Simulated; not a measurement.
# Charge state +1 of V_Sr in SrO (Fm-3m), part 2 of 2

One charge state (+1) of a vacancy in SrO (Fm-3m), run in a cell of 54 host atoms with 1 Sr taken out.

Plane-wave PAW DFT, r2SCAN; relaxation and single points of a defect supercell at fixed charge in a uniform background.

So far: The structure; Relaxation, r2SCAN.

## (2) Relaxation, r2SCAN (continued)

Level of this step: plane-wave PAW DFT, r2SCAN; relaxation of all atoms of a defect supercell at fixed charge in a uniform background; PAW set soft_1.

Relaxation path:

```
step  energy less that of the first step (eV)  largest force component (eV/Å)
   1                                   0.0000                          0.9587
   2                                  -0.8448                          0.5366
   3                                  -1.1293                          0.0737
   4                                  -1.1346                          0.0498
   5                                  -1.1356                          0.0170
```

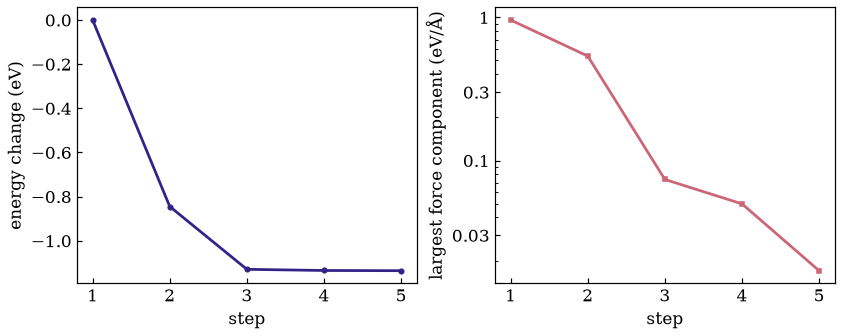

Energy and largest force along the relaxation.

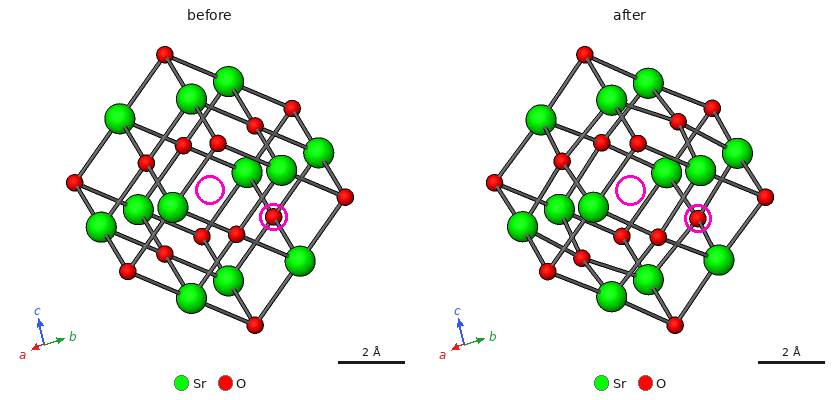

Before and after: the atoms that start within 5 Å of the centre. O33, which moves most, is ringed if it is among them. A ring with no atom in it marks the empty centre.

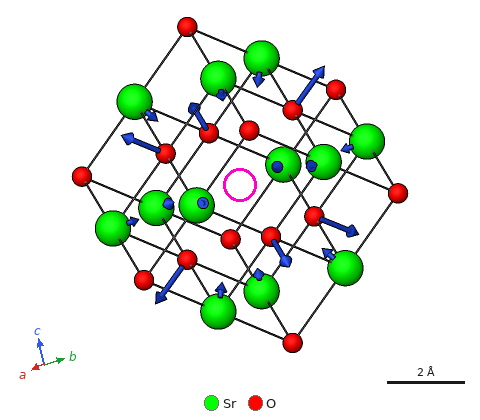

Displacements in the relaxation from the typed sites near the centre, exaggerated, the mean shift taken out; the longest in the cell stands for 0.17 Å. A ring marks the centre wherever it is empty.

The atoms that moved most (Å, from the sites as typed, ahead of the random displacement, the mean shift of all atoms taken out):

```
atom      dx      dy      dz  length
 O33   0.001  -0.165  -0.001   0.165
 O47  -0.001   0.165   0.001   0.165
 O45  -0.165   0.001  -0.001   0.165
 O35   0.164  -0.001   0.001   0.164
 O51   0.001   0.001   0.163   0.163
 O29   0.000  -0.001  -0.163   0.163
Sr30   0.002   0.039  -0.040   0.056
Sr42   0.039   0.002  -0.040   0.056
```

The largest force component ends at 0.0170 eV/Å, within the tolerance of 0.02 eV/Å. The energy fell by 1.14 eV, counted from the randomly displaced start.

Neighbours of the ideal centre at the end:

```
atom  distance (Å)
 O33         2.660
 O51         2.661
 O45         2.667
 O35         2.668
 O29         2.670
 O47         2.676
Sr30         3.475
Sr42         3.480
Sr32         3.483
 Sr9         3.484
Sr25         3.485
Sr11         3.487
Sr21         3.488
Sr15         3.488
Sr44         3.490
Sr23         3.493
```

## (3) Single point on the relaxed structure

Defect states can disperse in a cell of this size, so the energy is taken again at a 2×2×2 shifted mesh, on the relaxed structure. This run also reports how far each state near the gap is spread, and the spin density at the nuclei.

The sampling is now a 2×2×2 shifted mesh.

qp1_M1.point/input.yaml reads:

```yaml
crystal:
  checkpoint: "../qp1_M1.relax.run"
  host: checkpoint
total_charge: 1
basis:
  ecutwfc: 500
  xc_grid: 2
hamiltonian:
  xc: r2scan
  pseudopotentials: { kind: paw, paw: { folder: soft_1 } }
kpoints:
  mp_grid: { grid: [2, 2, 2], shift: [0.5, 0.5, 0.5] }
magnetization:
  spin_polarized: true
  initial_magnetization: 1
  spin_locking: { lock_magnetization: hard }
scf:
  occupations: { method: fermi_dirac, width: 0.01 }
  max_iter: 100
output:
  forces: true
  eigenvalues: true
  charged_corrections:
    epsilon: 3.86
    static_epsilon: 21.43
    defect_position: [0.5, 0.5, 0.5]
  eigenstates: { localisation: true }
  populations: true
  efg: {}
checkpoint:
  read: "../qp1_M1.relax.run"
  write: "../qp1_M1.point.run"
  compress: false
  write_wavefunctions: false
  write_every: 100000
```

Launch:

```sh
$ dft run input.yaml --threads 8 --pin off --max-ram 15073MiB --backend cpu --events-out ev --progress --plain --runs-dir out
```

Numbers of over 12 decimals in the logs are rounded to 6 here.

The program printed:

```text
[...]
crystal.checkpoint: the structure is that of <dir>, a `relax` run, at its step 5: its result, under r2scan at a charge of 1 e; 53 atoms read, 0 with a starting moment; crystal.structure_sha256 for this input is
Sr: output.efg is read without spin–orbit coupling, which moves field gradients at and beside such atoms by some per cent and up to a factor of two; PAW files take it under magnetization.noncollinear and magnetization.spin_orbit
[...]
Crystal: 53 atoms, lattice volume = 846.519 Å³
Basis set: ecut = 500 eV, 21595 PW (Γ), exchange–correlation on 160×160×160 points (8 copies of the dense FFT grid, shifted against one another)
Bands: 264, of which v1, the nominal top of the filled ones, is band 211 counted from 1 (210 counted from 0)
Symmetry: 1 space group operations
[...]
k-points: 4 of 8 (time reversal used)
[...]
Stability of the state it starts from, as read at its close in the collinear treatment: not read, because the mixer in use, unlike msr1, does not test its closes by its own steps (another_mixer); its run was given moments
Starting moments: Σ|m| = 1 μB on 53 of 53 sites; this step starts from the density that it was given
[...]
SCF iter   1: F=—  HF=-107873.062679 eV  |F-HF|=—  |Δ(HF+E_count)|=         —  Δρ=1.97e-3 (↑1.97e-3 ↓1.88e-3)  dr2=3.73e-2  dr2_τ=5.77e-4  dr2_m=1.49e-2  M=1.000 μB ∫|m|=3.109 μB  β_m=1.20  ethr=8.96e-6  ⟨swp⟩=9.2  Hψ=19618  notcnv=0  defer=68
[...]
spin=Collinear: Kerker preconditioning applied to the charge; magnetization (m = ρ↑ − ρ↓) channel mixes plain (no charge-response kernel on spin).
SCF iter   2: F=—  HF=-107873.071212 eV  |F-HF|=—  |Δ(HF+E_count)|=   8.53e-3  Δρ=1.56e-3 (↑1.56e-3 ↓1.13e-3)  dr2=3.46e-2  dr2_τ=1.69e-4  dr2_m=1.55e-3  M=1.000 μB ∫|m|=3.106 μB  β_m=1.20  ethr=8.86e-6  ⟨swp⟩=2.2  Hψ=3997  notcnv=0  defer=282  κ⁻¹=1.0e0(r=1)
[...]
SCF iter  16: F=-107873.076958 eV  HF=-107873.076958 eV  |F-HF|=1.17e-8  |Δ(HF+E_count)|=   8.41e-9  Δρ=1.42e-6 (↑1.20e-6 ↓1.42e-6)  dr2=4.67e-8  dr2_τ=4.42e-10  dr2_m=1.18e-9  M=1.000 μB ∫|m|=3.090 μB  ethr=2.38e-11  ⟨swp⟩=3.0  Hψ=4452  notcnv=0
SCF 1 converged in 16 iterations: F = -107873.076958 eV  dr2 = 4.67e-8
[...]
this state was not tested for a lower state beside it, because the mixer in use, unlike msr1, does not test its closes by its own steps (another_mixer; see scf.mixing.algorithm and scf.lower_state_search)
SCF converged after 16 iterations
Magnetization: 1.0000 μB (211.0000 up, 210.0000 down)
Absolute magnetization: 3.0889 μB (∫|ρ↑−ρ↓|, with the PAW one-centre terms)
[...]
Per-site moments (μB) at R_I (Å): [(-0.00078473, 1.029597), (0.244982, 1.026170), (-0.000793667, 1.029657), [... 50 left out ...]
Free energy (F): -107873.076958 eV
[...]
Internal energy: -107873.069062 eV  (E = F + TS)
E sigma→0 (E₀):  -107873.073010 eV
Entropy (-TS):   -0.007897 eV (-0.149 meV/atom)
Fermi energy:    7.963182 (↑ 7.962568, ↓ 8.010273) eV
[...]
--- Forces (eV/Å), atoms counted from 1 ---
  atom   1  Sr    -0.00735808     0.00135963     0.06095378
  atom   2  O      0.00061657    -0.00022050    -0.00168508
  [... 6 atoms left out ...]
  atom   9  Sr    -0.01340918    -0.03730049    -0.05019465
  [... 19 atoms left out ...]
  atom  29  O     -0.01365281    -0.01521929     0.02311246
  atom  30  Sr    -0.00985351    -0.05725951     0.06541302
  [... 1 atom left out ...]
  atom  32  Sr     0.04117323     0.00791811     0.05022148
  atom  33  O     -0.01406649     0.02584699    -0.01463116
  [... 1 atom left out ...]
  atom  35  O     -0.02606472     0.01401707     0.01501404
  [... 6 atoms left out ...]
  atom  42  Sr    -0.05396957    -0.01207386     0.06140010
  [... 2 atoms left out ...]
  atom  45  O      0.02573666    -0.01345755    -0.01344160
  [... 1 atom left out ...]
  atom  47  O      0.01440882    -0.02727196     0.01653459
  [... 3 atoms left out ...]
  atom  51  O      0.01420121     0.01500784    -0.02540044
  [... 2 atoms left out ...]
  max |Σ_I F_I| component: 5.89e-3 eV/Å
--- PAW observables at the nuclei: V_zz in 10²¹ V/m², potentials from the cell's mean, atoms counted from 1 ---
  [... 16 lines on atoms farther from the defect left out ...]
  atom   9  Sr V_zz =    -1.792667   η = 0.3742   by run symmetry: allowed
            electrostatic potential = -5512.460192 V   contact ρ = 414136.657656 e/Å³   contact ρ_s (e/Å³): all electrons -0.069266, valence -0.062465
  [... 38 lines on atoms farther from the defect left out ...]
  atom  29  O  V_zz =    +7.276292   η = 0.0262   by run symmetry: allowed
[...]
atom  30  Sr V_zz =    -1.879555   η = 0.3899   by run symmetry: allowed
[...]
atom  32  Sr V_zz =    -1.791615   η = 0.3491   by run symmetry: allowed
[...]
atom  33  O  V_zz =    +7.263002   η = 0.0238   by run symmetry: allowed
[...]
atom  35  O  V_zz =    +7.315468   η = 0.0241   by run symmetry: allowed
[...]
atom  42  Sr V_zz =    -1.887903   η = 0.3833   by run symmetry: allowed
[...]
atom  45  O  V_zz =    +7.291886   η = 0.0245   by run symmetry: allowed
[...]
atom  47  O  V_zz =    +7.347965   η = 0.0238   by run symmetry: allowed
[...]
atom  51  O  V_zz =    +7.272039   η = 0.0264   by run symmetry: allowed
[...]
--- Charged-cell corrections in eV (Makov–Payne, q = +1.000 e, ε = 3.860 of the electrons, 21.430 with the ions) ---
[...]
E_corr1          = +0.569502  (monopole, q²α_M/2εL)
  F Makov-Payne    = n/a  (the rows are of the electrons' constant alone; dft place-levels tells what screens the charge)
[...]
--- Band table (eV; the first three rows and the last of 8) ---
[...]
[... further k-points left out ...]
--- Löwdin populations: 53 sites ---
  site symbol       q [e]    m [muB]
     0     Sr      8.3135     0.0008
     1      O      7.2612     0.2558
  [... 6 atoms left out ...]
     8     Sr      8.3048    -0.0024
  [... 19 atoms left out ...]
    28      O      7.2321     0.2780
    29     Sr      8.3047    -0.0022
  [... 1 atom left out ...]
    31     Sr      8.3048    -0.0024
    32      O      7.2322     0.2793
  [... 1 atom left out ...]
    34      O      7.2309     0.2815
  [... 6 atoms left out ...]
    41     Sr      8.3047    -0.0022
  [... 2 atoms left out ...]
    44      O      7.2315     0.2804
  [... 1 atom left out ...]
    46      O      7.2302     0.2826
  [... 3 atoms left out ...]
    50      O      7.2321     0.2780
  [... 2 atoms left out ...]
  spilling = 0.017364 (of n_electrons = 421.000000)
```

Run time: 2.3 min. Hardware: 8 threads of Arm Neoverse V2, shared host; peak memory 9.5 GiB; 16 min of CPU time.

The column dr2 measures how far the density is from self-consistency, as an energy; F and HF (Harris–Foulkes) agree once it is small.

Under r2SCAN at a 2×2×2 shifted mesh the largest force component on this structure is 0.07 eV/Å.

From eigenstates.tsv, first k-point; energies on the run's zero. The participation number counts the atoms that a state is spread over, of 53; bands count from 0.

```
spin  band  energy (eV)  occupation  participation  largest share on  share
down   204        7.870        1.00           19.1               O31   0.09
down   205        7.871        1.00           18.8               O39   0.08
down   206        7.879        1.00           28.0                O4   0.05
down   207        7.884        1.00           28.8               O20   0.05
down   208        7.907        1.00           21.0                O8   0.06
down   209        7.922        1.00           18.3               O45   0.08
down   210        8.128        0.00            7.3               O29   0.23
down   211        8.130        0.00            7.2               O35   0.19
down   212       12.554        0.00           46.9              Sr52   0.03
down   213       12.578        0.00           46.7               Sr7   0.03
down   214       12.581        0.00           47.2              Sr38   0.03
  up   204        7.869        1.00           26.4               O16   0.06
  up   205        7.870        1.00           22.0               O39   0.07
  up   206        7.881        1.00           22.3               O27   0.07
  up   207        7.916        0.99           20.6               O53   0.08
  up   208        7.919        0.99           17.9               O53   0.08
  up   209        7.926        0.98           19.2               O26   0.09
  up   210        7.982        0.12           20.9               O27   0.07
  up   211        7.992        0.05           19.8               O27   0.07
  up   212       12.553        0.00           46.9              Sr52   0.03
  up   213       12.577        0.00           46.9               Sr7   0.03
  up   214       12.580        0.00           47.3              Sr38   0.03
```

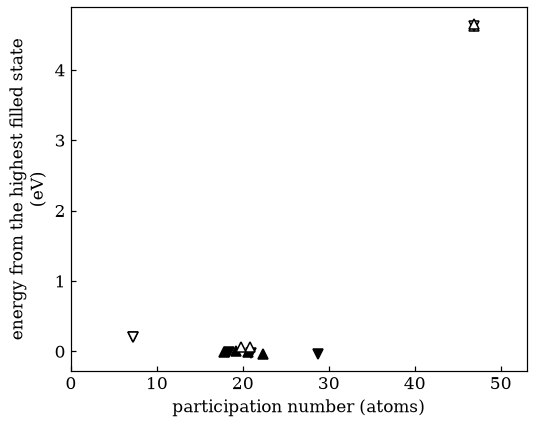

States next to the filling edge at the first k-point: energy against spread. Filled marks are occupied, open marks empty; triangles up and down are the spins.

Löwdin populations of the atoms near the centre, and their excess over far atoms of the same element, which can also hold differences between inequivalent host sites (the log counts sites from 0):

```
atom  distance from the centre (Å)  electrons  excess
 O33                          2.66      7.232  -0.113
 O51                          2.66      7.232  -0.113
 O45                          2.67      7.231  -0.114
 O35                          2.67      7.231  -0.115
 O29                          2.67      7.232  -0.113
 O47                          2.68      7.230  -0.115
Sr30                          3.47      8.305  -0.006
Sr42                          3.48      8.305  -0.006
```

The largest moments in the atoms' spheres: O47 0.26, O35 0.26, O45 0.26, O33 0.26, O29 0.25, O51 0.25 μB.

From the caveats of place-levels on the r2SCAN run of this state at a 2×2×2 shifted mesh, each cut to its opening words:

- charge +1 (1 μB): it parts from the run at its places by a charge that spreads by about 2 Å along one vector (1.5 Å or more is wide), by the spins about the atoms, where the [...]
- charge +1 (1 μB): a band-filling correction moves a carrier to the host's band edge, which changes its energy by -0.103 eV
- charge +1 (1 μB): its alignment with the host at atomic sites is doubtful: the cell is too small to show whether the defect's potential has decayed: take a larger one
- charge +1 (1 μB): flagged: stability check not made

## (4) What came out

```json
{
  "charge": "+1",
  "total moment": "1.00 μB, locked in the input",
  "energy gained in the first finished relaxation of this state as set up": "1.14 eV, from the randomly displaced start",
  "largest displacement from the ideal sites": "0.17 Å",
  "atoms nearest to the centre": "O 2.66, O 2.66, O 2.67, O 2.67, O 2.67, O 2.68 Å",
  "states at the filling edge": "filled in part",
  "largest moment in an atom's sphere": "0.26 μB on O47; 6 others come within a tenth of that"
}
```

What this shows: At charge +1 the cell relaxes by 1.14 eV from its start (a figure that depends in part on that start) in its first finished relaxation; after the last one (r2SCAN) atoms stand up to 0.17 Å from the ideal sites. place-levels (r2SCAN) holds charge +1 at 1 μB, and puts (+1/0) at 0.00 eV (with band filling) above the valence top, with a gap of 3.74 eV. The energy fell by 1.136 eV from the randomly displaced start; against the sites as typed, O33 ends farthest off, by 0.17 Å, once the mean shift is taken out. Against a neutral run at the same places, place-levels reads the difference in charge as wide (2.01 Å where it is widest against the cell, wide from 1.50 Å); the carrier so read can be that of either run. Under r2SCAN at a 2×2×2 shifted mesh, some levels at the filling edge are filled in part, under a smearing of 0.01 eV. Under r2SCAN at a 2×2×2 shifted mesh, the place-levels run that reads this state adds a band-filling term of -0.10 eV, which it does where it finds carriers beyond a band edge of the host. Keep in mind: r2SCAN makes the gap too small and tends to spread out bound carriers.

[Logs are printed without paths, hosts, clocks, repeated set-up lines and the standing remarks that a program may print on its own settings, such as how far it seeks lower states.]

[Hosts, paths, dates, database ids (printed as entryN), source tags and the programs' standing remarks are cut or masked in the printed files.]

[A defect's name tells the site on which it was built; relaxed atoms can leave that site.]

[For some hosts the program warned that the k-mesh of the response run may be too coarse for force constants and the static dielectric constant; such warnings are not shown here.]
